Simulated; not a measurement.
# Lattice vibrations of KI along high-symmetry lines

KI in the cubic space group Fm3̄m; a = 7.085 Å. Frequencies computed with PBE in Quantum ESPRESSO and phonopy from the forces in 2 × 2 × 2 supercells with displaced atoms (a plane-wave cutoff of 544 eV and 4 × 4 × 4 k-points for the unit cell), at the computed lattice constants. Acoustic and optical branches have colours of their own. The density of states is smoothed a little.

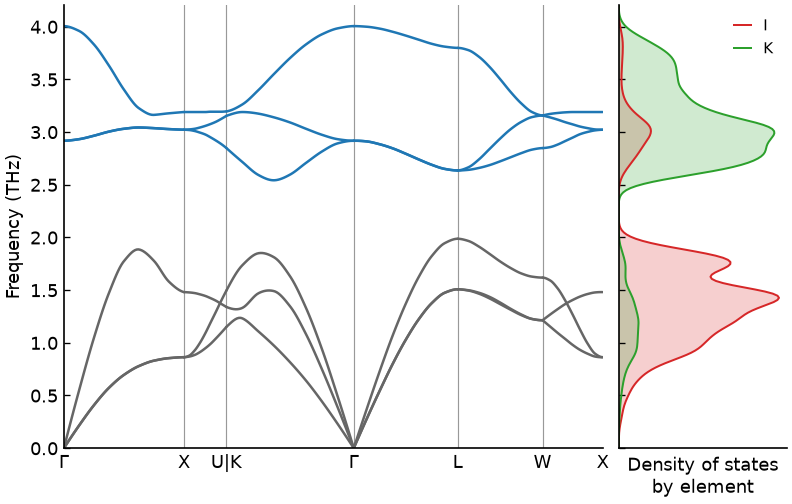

**What is the highest frequency on the path, in THz and in cm⁻¹?** 4.01 THz, which is 134 cm⁻¹.

**Which of the acoustic branches coincide along a line from Γ?** Along Γ–X, for example, the two lowest branches coincide: they are the transverse acoustic pair, which reaches 0.86 THz at X.

**How many atoms does the primitive cell hold, judging by the number of branches?** Two: there are 6 branches, three for each atom.

**What is the widest gap in the spectrum on these lines?** It runs from 1.99 to 2.54 THz, with three branches below it.

Close to Γ the long-range electric field of the longitudinal optical vibrations matters: towards X the highest mode starts at 4.01 THz, while without that field no zone-centre mode would lie above 2.92 THz.

Measured cost of this study's runs, whether or not they are used above (PBE, KI, cutoff 40 Ry), on shared hosts:

| program | run | atoms | k-mesh | supercell | hardware | runs | wall time |
| --- | --- | --- | --- | --- | --- | --- | --- |
| Quantum ESPRESSO's pw.x | SCF | 2 | 4×4×4 | – | 8 MPI ranks of Intel Xeon Platinum 8488C (Sapphire Rapids) | 1 | 4.4 s |
| Quantum ESPRESSO's pw.x | cell relaxation | 2 | 6×6×6 | – | 8 MPI ranks of Intel Xeon Platinum 8488C (Sapphire Rapids) | 1 | 29 s |
| Quantum ESPRESSO's pw.x | SCF | 2 | 6×6×6 | – | 8 MPI ranks of Intel Xeon Platinum 8488C (Sapphire Rapids) | 1 | 7.8 s |
| Quantum ESPRESSO's ph.x | phonons by linear response | 2 | 6×6×6 | – | 8 MPI ranks of Intel Xeon Platinum 8488C (Sapphire Rapids) | 1 | 82 s |
| Quantum ESPRESSO's pw.x | SCF | 16 in the unit cell | 2×2×2 | 2×2×2 | 4 MPI ranks of Intel Xeon Platinum 8488C (Sapphire Rapids) | 2 | 4.2 to 4.3 min each |

Each time is that of one step. Some steps read the files of earlier runs, which need not all be listed here.

[This study's Quantum ESPRESSO runs used version 7.5.]
